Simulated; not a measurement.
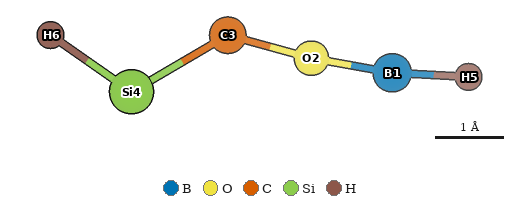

The input geometry (ball-and-stick view, seen at a tilt; atoms are numbered from 1 in the order of the input).

## Geometry relaxation, with input and output: CH₂BOSi (part 1 of 2)

The run: geometry relaxation of CH₂BOSi, multiplicity 2. Method and program: UKS PBE0-D4/def2-TZVP.

Figures and captions count atoms from 1; the log counts them from 0 in places.

## Input
```yaml
crystal:
  periodic: [false, false, false]
  atoms:
    - {symbol: B, position_ang: [1.290350, -0.665600, -1.258660]}
    - {symbol: O, position_ang: [0.562360, -0.243800, -0.378030]}
    - {symbol: C, position_ang: [-0.100690, 0.201630, 0.626210]}
    - {symbol: Si, position_ang: [-1.779540, 0.667870, 0.803920]}
    - {symbol: H, position_ang: [2.078170, -1.066920, -1.976400]}
    - {symbol: H, position_ang: [-2.050640, 1.106830, 2.182960]}
basis:
  gaussian: {orbitals: def2-TZVP}
magnetization: {spin_polarized: true, initial_magnetization: 1}
hamiltonian: {xc: pbe0, dispersion: d4}
relax: {f_tol: 0.005, max_steps: 200}
```

Machine: 2 threads of Arm Neoverse V2, 23 GiB of memory available, shared host.

Run as:
```bash
dft run in.yaml --threads 2 --pin off --events-out ev --progress --plain --max-ram 4352MiB
```

## Log
```
Functional definition: PBE0
  name "PBE0"
  cite "Adamo & Barone, J. Chem. Phys. 110, 6158 (1999) doi:10.1063/1.478522"
  cite "Perdew, Burke & Ernzerhof, Phys. Rev. Lett. 77, 3865 (1996) doi:10.1103/PhysRevLett.77.3865"
  parent pbe
  parameter a = 0.25
  parameter kappa = 0.804
  parameter beta = 0.06672455060314922
  exchange = (1 - a)*pbe_x(kappa = kappa, mu = beta*pi^2/3) + a*exact_x
  correlation = pbe_c(beta = beta)
856 factors; their error is unknown
mean field evaluation 1: about -11650.3578 eV, gradient 4.2e1 eV
mean field evaluation 2: about -11608.8828 eV, gradient 9.3e1 eV
mean field evaluation 4: about -11658.4981 eV, gradient 4.1e0 eV
mean field evaluation 8: about -11658.6012 eV, gradient 2.4e-1 eV
mean field evaluation 16: about -11658.6471 eV, gradient 4.9e-3 eV
mean field evaluation 32: about -11658.4781 eV, gradient 1.4e0 eV
mean field -11658.64710265 eV, -428.4473785074 hartree, gradient 2.2e-5 eV, S^2 0.769495; 4 other end points of the search recorded, 0 dependent functions left out
the calculation of the forces begins
reference -11658.64713556 eV, -428.4473797170 hartree; 18, 17 occupied and 124, 125 virtual orbitals, 856 factors
relax step   1: F+E_penalty+E_count = -11658.74923845 eV  Δ(F+E_penalty+E_count) = +0.000e0 eV  max|allowed force component| = 1.769e0 eV/Å  Δτ_max = 0.0000 Å  (90 SCF iters, accepted)
these checks for a lower state are left out or cut short: starts, cluster_reference, orbital_swaps, neighbouring_geometries, increment
856 factors; their error is unknown
mean field -11658.76813267 eV, -428.4518262788 hartree, gradient 2.6e-5 eV, S^2 0.770382; 0 other end points of the search recorded, 0 dependent functions left out
[... from here on the field's lines of each further geometry are left out, up to the last ...]
relax step   2: F+E_penalty+E_count = -11658.87019690 eV  Δ(F+E_penalty+E_count) = -1.210e-1 eV  max|allowed force component| = 7.778e-1 eV/Å  Δτ_max = 0.1013 Å  (52 SCF iters, accepted)
relax step   3: F+E_penalty+E_count = -11658.89669951 eV  Δ(F+E_penalty+E_count) = -2.650e-2 eV  max|allowed force component| = 1.973e-1 eV/Å  Δτ_max = 0.0902 Å  (52 SCF iters, accepted)
relax step   4: F+E_penalty+E_count = -11658.89912780 eV  Δ(F+E_penalty+E_count) = -2.428e-3 eV  max|allowed force component| = 1.507e-1 eV/Å  Δτ_max = 0.0140 Å  (49 SCF iters, accepted)
relax step   5: F+E_penalty+E_count = -11658.90278423 eV  Δ(F+E_penalty+E_count) = -3.656e-3 eV  max|allowed force component| = 4.336e-1 eV/Å  Δτ_max = 0.0577 Å  (50 SCF iters, accepted)
relax step   6: F+E_penalty+E_count = -11658.97161467 eV  Δ(F+E_penalty+E_count) = -6.883e-2 eV  max|allowed force component| = 1.042e0 eV/Å  Δτ_max = 0.1944 Å  (54 SCF iters, accepted)
relax step   7: F+E_penalty+E_count = -11659.01160023 eV  Δ(F+E_penalty+E_count) = -3.999e-2 eV  max|allowed force component| = 1.191e0 eV/Å  Δτ_max = 0.0806 Å  (53 SCF iters, accepted)
relax step   8: F+E_penalty+E_count = -11659.07583429 eV  Δ(F+E_penalty+E_count) = -6.423e-2 eV  max|allowed force component| = 1.851e0 eV/Å  Δτ_max = 0.1964 Å  (61 SCF iters, accepted)
relax step   9: F+E_penalty+E_count = -11659.14201157 eV  Δ(F+E_penalty+E_count) = -6.618e-2 eV  max|allowed force component| = 8.261e-1 eV/Å  Δτ_max = 0.1322 Å  (55 SCF iters, accepted)
relax step  10: F+E_penalty+E_count = -11659.15396727 eV  Δ(F+E_penalty+E_count) = -1.196e-2 eV  max|allowed force component| = 6.502e-1 eV/Å  Δτ_max = 0.1043 Å  (52 SCF iters, accepted)
relax step  11: F+E_penalty+E_count = -11659.18213345 eV  Δ(F+E_penalty+E_count) = -2.817e-2 eV  max|allowed force component| = 3.992e-1 eV/Å  Δτ_max = 0.0584 Å  (53 SCF iters, accepted)
relax step  12: F+E_penalty+E_count = -11659.18318615 eV  Δ(F+E_penalty+E_count) = -1.053e-3 eV  max|allowed force component| = 3.368e-1 eV/Å  Δτ_max = 0.0031 Å  (44 SCF iters, accepted)
relax step  13: F+E_penalty+E_count = -11659.18859445 eV  Δ(F+E_penalty+E_count) = -5.408e-3 eV  max|allowed force component| = 1.019e-1 eV/Å  Δτ_max = 0.0372 Å  (52 SCF iters, accepted)
relax step  14: F+E_penalty+E_count = -11659.19595326 eV  Δ(F+E_penalty+E_count) = -7.359e-3 eV  max|allowed force component| = 9.717e-2 eV/Å  Δτ_max = 0.0709 Å  (52 SCF iters, accepted)
relax step  15: F+E_penalty+E_count = -11659.20076469 eV  Δ(F+E_penalty+E_count) = -4.811e-3 eV  max|allowed force component| = 9.020e-2 eV/Å  Δτ_max = 0.0928 Å  (51 SCF iters, accepted)
relax step  16: F+E_penalty+E_count = -11659.20344969 eV  Δ(F+E_penalty+E_count) = -2.685e-3 eV  max|allowed force component| = 8.808e-2 eV/Å  Δτ_max = 0.0906 Å  (48 SCF iters, accepted)
relax step  17: F+E_penalty+E_count = -11659.20359764 eV  Δ(F+E_penalty+E_count) = -1.480e-4 eV  max|allowed force component| = 4.674e-2 eV/Å  Δτ_max = 0.0159 Å  (51 SCF iters, accepted)
relax step  18: F+E_penalty+E_count = -11659.20468530 eV  Δ(F+E_penalty+E_count) = -1.088e-3 eV  max|allowed force component| = 4.463e-2 eV/Å  Δτ_max = 0.0419 Å  (48 SCF iters, accepted)
relax step  19: F+E_penalty+E_count = -11659.20522294 eV  Δ(F+E_penalty+E_count) = -5.376e-4 eV  max|allowed force component| = 4.246e-2 eV/Å  Δτ_max = 0.0476 Å  (48 SCF iters, accepted)
relax step  20: F+E_penalty+E_count = -11659.20571496 eV  Δ(F+E_penalty+E_count) = -4.920e-4 eV  max|allowed force component| = 4.010e-2 eV/Å  Δτ_max = 0.0547 Å  (48 SCF iters, accepted)
relax step  21: F+E_penalty+E_count = -11659.20709270 eV  Δ(F+E_penalty+E_count) = -1.378e-3 eV  max|allowed force component| = 1.011e-1 eV/Å  Δτ_max = 0.1118 Å  (46 SCF iters, accepted)
relax step  22: F+E_penalty+E_count = -11659.20934721 eV  Δ(F+E_penalty+E_count) = -2.255e-3 eV  max|allowed force component| = 1.061e-1 eV/Å  Δτ_max = 0.0521 Å  (48 SCF iters, accepted)
relax step  23: F+E_penalty+E_count = -11659.22971020 eV  Δ(F+E_penalty+E_count) = -2.036e-2 eV  max|allowed force component| = 2.380e-1 eV/Å  Δτ_max = 0.1971 Å  (45 SCF iters, accepted)
relax step  24: F+E_penalty+E_count = -11659.29178458 eV  Δ(F+E_penalty+E_count) = -6.207e-2 eV  max|allowed force component| = 5.797e-1 eV/Å  Δτ_max = 0.1953 Å  (44 SCF iters, accepted)
relax step  25: F+E_penalty+E_count = -11659.41313279 eV  Δ(F+E_penalty+E_count) = -1.213e-1 eV  max|allowed force component| = 1.157e0 eV/Å  Δτ_max = 0.1872 Å  (43 SCF iters, accepted)
relax step  26: F+E_penalty+E_count = -11659.51407615 eV  Δ(F+E_penalty+E_count) = -1.009e-1 eV  max|allowed force component| = 1.194e0 eV/Å  Δτ_max = 0.0864 Å  (42 SCF iters, accepted)
relax step  27: F+E_penalty+E_count = -11659.58693185 eV  Δ(F+E_penalty+E_count) = -7.286e-2 eV  max|allowed force component| = 1.053e0 eV/Å  Δτ_max = 0.0439 Å  (42 SCF iters, accepted)
relax step  28: F+E_penalty+E_count = -11659.22455618 eV  Δ(F+E_penalty+E_count) = +3.624e-1 eV  max|allowed force component| = 6.546e0 eV/Å  Δτ_max = 0.1956 Å  (49 SCF iters, rejected (line search))
relax step  29: F+E_penalty+E_count = -11659.69848022 eV  Δ(F+E_penalty+E_count) = -1.115e-1 eV  max|allowed force component| = 6.524e-1 eV/Å  Δτ_max = 0.0963 Å  (48 SCF iters, accepted)
relax step  30: F+E_penalty+E_count = -11659.76462831 eV  Δ(F+E_penalty+E_count) = -6.615e-2 eV  max|allowed force component| = 6.949e-1 eV/Å  Δτ_max = 0.0976 Å  (48 SCF iters, accepted)
relax step  31: F+E_penalty+E_count = -11659.86210361 eV  Δ(F+E_penalty+E_count) = -9.748e-2 eV  max|allowed force component| = 9.172e-1 eV/Å  Δτ_max = 0.1500 Å  (48 SCF iters, accepted)
relax step  32: F+E_penalty+E_count = -11659.96684618 eV  Δ(F+E_penalty+E_count) = -1.047e-1 eV  max|allowed force component| = 1.155e0 eV/Å  Δτ_max = 0.1956 Å  (48 SCF iters, accepted)
relax step  33: F+E_penalty+E_count = -11660.05753086 eV  Δ(F+E_penalty+E_count) = -9.068e-2 eV  max|allowed force component| = 7.010e-1 eV/Å  Δτ_max = 0.1390 Å  (49 SCF iters, accepted)
relax step  34: F+E_penalty+E_count = -11660.06316535 eV  Δ(F+E_penalty+E_count) = -5.634e-3 eV  max|allowed force component| = 3.095e-1 eV/Å  Δτ_max = 0.0786 Å  (47 SCF iters, accepted)
relax step  35: F+E_penalty+E_count = -11660.09936335 eV  Δ(F+E_penalty+E_count) = -3.620e-2 eV  max|allowed force component| = 3.073e-1 eV/Å  Δτ_max = 0.1151 Å  (53 SCF iters, accepted)
relax step  36: F+E_penalty+E_count = -11660.14017359 eV  Δ(F+E_penalty+E_count) = -4.081e-2 eV  max|allowed force component| = 9.455e-1 eV/Å  Δτ_max = 0.1968 Å  (55 SCF iters, accepted)
relax step  37: F+E_penalty+E_count = -11660.20960706 eV  Δ(F+E_penalty+E_count) = -6.943e-2 eV  max|allowed force component| = 1.242e0 eV/Å  Δτ_max = 0.1950 Å  (62 SCF iters, accepted)
relax step  38: F+E_penalty+E_count = -11660.33978867 eV  Δ(F+E_penalty+E_count) = -1.302e-1 eV  max|allowed force component| = 1.013e0 eV/Å  Δτ_max = 0.1923 Å  (58 SCF iters, accepted)
relax step  39: F+E_penalty+E_count = -11660.49579320 eV  Δ(F+E_penalty+E_count) = -1.560e-1 eV  max|allowed force component| = 9.037e-1 eV/Å  Δτ_max = 0.1946 Å  (62 SCF iters, accepted)
relax step  40: F+E_penalty+E_count = -11660.67195559 eV  Δ(F+E_penalty+E_count) = -1.762e-1 eV  max|allowed force component| = 8.521e-1 eV/Å  Δτ_max = 0.1950 Å  (74 SCF iters, accepted)
relax step  41: F+E_penalty+E_count = -11660.84568122 eV  Δ(F+E_penalty+E_count) = -1.737e-1 eV  max|allowed force component| = 7.358e-1 eV/Å  Δτ_max = 0.1957 Å  (68 SCF iters, accepted)
relax step  42: F+E_penalty+E_count = -11660.91604566 eV  Δ(F+E_penalty+E_count) = -7.036e-2 eV  max|allowed force component| = 4.715e-1 eV/Å  Δτ_max = 0.1953 Å  (70 SCF iters, accepted)
relax step  43: F+E_penalty+E_count = -11661.13302037 eV  Δ(F+E_penalty+E_count) = -2.170e-1 eV  max|allowed force component| = 1.521e0 eV/Å  Δτ_max = 0.2000 Å  (62 SCF iters, accepted)
relax step  44: F+E_penalty+E_count = -11661.40235046 eV  Δ(F+E_penalty+E_count) = -2.693e-1 eV  max|allowed force component| = 1.205e0 eV/Å  Δτ_max = 0.1949 Å  (47 SCF iters, accepted)
relax step  45: F+E_penalty+E_count = -11661.65098754 eV  Δ(F+E_penalty+E_count) = -2.486e-1 eV  max|allowed force component| = 1.107e0 eV/Å  Δτ_max = 0.1946 Å  (47 SCF iters, accepted)
relax step  46: F+E_penalty+E_count = -11661.80045072 eV  Δ(F+E_penalty+E_count) = -1.495e-1 eV  max|allowed force component| = 1.104e0 eV/Å  Δτ_max = 0.1950 Å  (46 SCF iters, accepted)
relax step  47: F+E_penalty+E_count = -11661.82081763 eV  Δ(F+E_penalty+E_count) = -2.037e-2 eV  max|allowed force component| = 1.167e0 eV/Å  Δτ_max = 0.1127 Å  (41 SCF iters, accepted)
relax step  48: F+E_penalty+E_count = -11661.88236213 eV  Δ(F+E_penalty+E_count) = -6.154e-2 eV  max|allowed force component| = 5.024e-1 eV/Å  Δτ_max = 0.0656 Å  (44 SCF iters, accepted)
relax step  49: F+E_penalty+E_count = -11661.90277532 eV  Δ(F+E_penalty+E_count) = -2.041e-2 eV  max|allowed force component| = 1.680e-1 eV/Å  Δτ_max = 0.0399 Å  (43 SCF iters, accepted)
relax step  50: F+E_penalty+E_count = -11661.90336350 eV  Δ(F+E_penalty+E_count) = -5.882e-4 eV  max|allowed force component| = 1.782e-1 eV/Å  Δτ_max = 0.0362 Å  (42 SCF iters, accepted)
relax step  51: F+E_penalty+E_count = -11661.90681172 eV  Δ(F+E_penalty+E_count) = -3.448e-3 eV  max|allowed force component| = 5.947e-2 eV/Å  Δτ_max = 0.0167 Å  (42 SCF iters, accepted)
relax step  52: F+E_penalty+E_count = -11661.90713325 eV  Δ(F+E_penalty+E_count) = -3.215e-4 eV  max|allowed force component| = 2.830e-2 eV/Å  Δτ_max = 0.0038 Å  (44 SCF iters, accepted)
relax step  53: F+E_penalty+E_count = -11661.90725069 eV  Δ(F+E_penalty+E_count) = -1.174e-4 eV  max|allowed force component| = 5.107e-3 eV/Å  Δτ_max = 0.0045 Å  (43 SCF iters, accepted)
the calculation of the forces begins
reference -11661.80251849 eV, -428.5633379008 hartree; 18, 17 occupied and 124, 125 virtual orbitals, 856 factors
relax step  54: F+E_penalty+E_count = -11661.90725162 eV  Δ(F+E_penalty+E_count) = -9.280e-7 eV  max|allowed force component| = 3.317e-3 eV/Å  Δτ_max = 0.0004 Å  (31 SCF iters, accepted)
856 factors; their error is unknown
mean field evaluation 480: about -11661.8025 eV, gradient 1.0e-2 eV
```

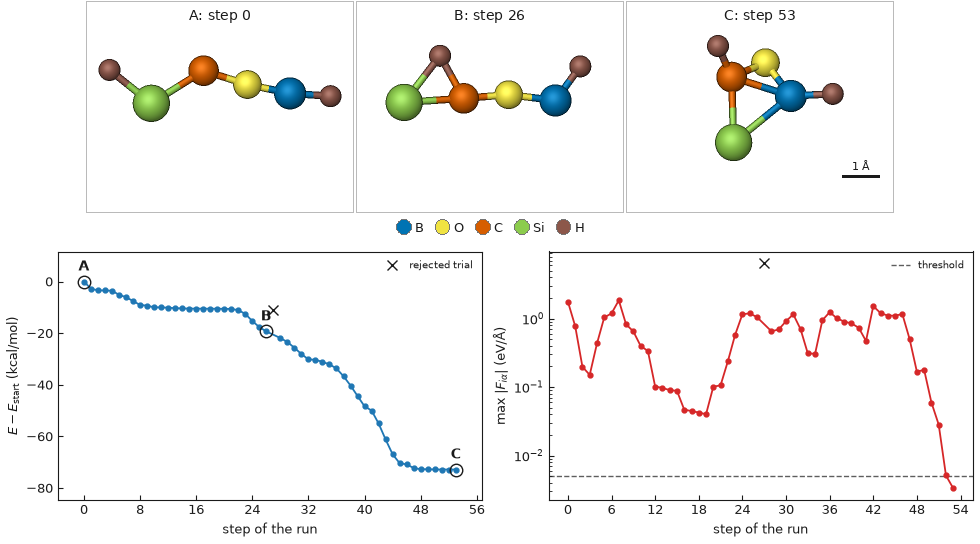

Frames of the relaxation (ball-and-stick view, seen at a tilt) above the curves, on which the letters mark them (the first geometry is step 0 here and step 1 in the log).

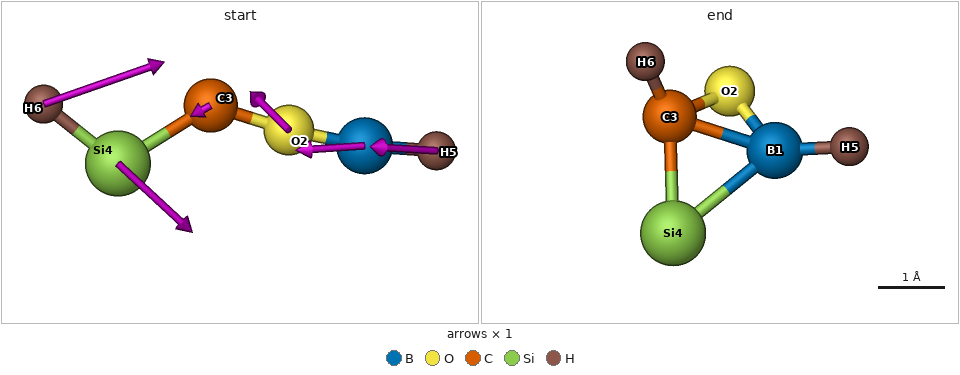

Before (left) and after (right) the relaxation, at one scale (ball-and-stick view, seen at a tilt). The pink arrows give the displacements, at true length. H6 moves most after the best rigid fit: 1.98 Å. By element the largest moves are H 1.98 Å, Si 1.60 Å, O 1.14 Å, B 1.11 Å, C 0.37 Å. Among the contacts that change: B1–Si4 3.931 → 2.072 Å, C3–H6 2.654 → 1.089 Å, Si4–H6 1.472 → 2.691 Å, B1–C3 2.498 → 1.715 Å. New bonds form: B1–C3 (2.50 → 1.71 Å), B1–Si4 (3.93 → 2.07 Å), C3–H6 (2.65 → 1.09 Å). Bonds break: Si4–H6 (1.47 → 2.69 Å). Among the angles that change: B1–O2–C3 174.2° → 75.7°, O2–B1–H5 172.4° → 127.1°, O2–C3–Si4 131.8° → 110.4°. The energy falls by 72.8 kcal/mol in 53 geometry steps. Largest force component: 1.8 eV/Å at the start, 0.0033 eV/Å at the end. The line search rejected the trial step at point 27 (counted from 0) and went back. (Atoms are counted from 1 in the order of the input.)

```
mean field -11661.80249083 eV, -428.5633368843 hartree, gradient 7.6e-6 eV, S^2 0.763530; 1 other end points of the search recorded, 0 dependent functions left out
the calculation of the forces begins
reference -11661.80251849 eV, -428.5633379008 hartree; 18, 17 occupied and 124, 125 virtual orbitals, 856 factors
Total energy: -11661.90727928 eV, -428.5671877889 hartree
Atom 0 at     0.436219    -0.222022    -0.694353 Å, force    -0.000845    -0.001925    -0.002117 eV/Å
Atom 1 at     0.918257     0.636900     0.263381 Å, force     0.003317     0.001807    -0.000416 eV/Å
Atom 2 at    -0.405533     0.349244     0.686107 Å, force    -0.003130     0.000933     0.002749 eV/Å
Atom 3 at    -1.538689     0.402766    -0.718191 Å, force     0.001182    -0.000435     0.000003 eV/Å
Atom 4 at     1.028544    -1.102709    -1.230233 Å, force    -0.000068     0.000347     0.000070 eV/Å
Atom 5 at    -0.438789    -0.064170     1.693289 Å, force    -0.000457    -0.000727    -0.000287 eV/Å
Dipole moment:    -0.109314    -0.135005     0.106738 e Å
```

## Trajectory as extended XYZ (Å, eV, eV/Å), 33 of the 54 frames kept, from step=1 to step=54
```
6
Properties=species:S:1:pos:R:3:forces:R:3 step=1 energy=-11658.74924
B     1.2904   -0.6656   -1.2587   -0.0026  -0.1170  -0.4057
O     0.5624   -0.2438   -0.3780    0.3966  -0.1646  -0.3028
C    -0.1007    0.2016    0.6262   -1.7687   0.8534   1.5519
Si   -1.7795    0.6679    0.8039    0.4492  -0.3842  -1.0056
H     2.0782   -1.0669   -1.9764    0.6355  -0.3022  -0.5141
H    -2.0506    1.1068    2.1830    0.2900   0.1146   0.6763
6
Properties=species:S:1:pos:R:3:forces:R:3 step=3 energy=-11658.89670
B     1.2980   -0.6639   -1.2445   -0.1085   0.0320   0.0528
O     0.5244   -0.2379   -0.3866    0.1973  -0.0559  -0.0655
C    -0.2193    0.2223    0.6099   -0.0529  -0.0259  -0.1233
Si   -1.8835    0.6778    0.7470   -0.0183   0.0556   0.1868
H     2.1454   -1.0712   -1.9411   -0.0071   0.0183   0.0498
H    -1.8650    1.0728    2.2152   -0.0105  -0.0241  -0.1004
6
Properties=species:S:1:pos:R:3:forces:R:3 step=4 energy=-11658.89913
B     1.2995   -0.6650   -1.2468   -0.0403  -0.0069  -0.0316
O     0.5215   -0.2402   -0.3943    0.0160   0.0301   0.0994
C    -0.2287    0.2196    0.6000   -0.0079  -0.0395  -0.1507
Si   -1.8900    0.6818    0.7555    0.0251   0.0142   0.0735
H     2.1549   -1.0699   -1.9337    0.0055   0.0123   0.0404
H    -1.8572    1.0738    2.2193    0.0016  -0.0101  -0.0310
```

Run time: the PBE0-D4/def2-TZVP relaxation behind this (6 atoms in its input) needed 4 min of wall time on 2 threads of Arm Neoverse V2. The machine was shared, and the program was a development build.
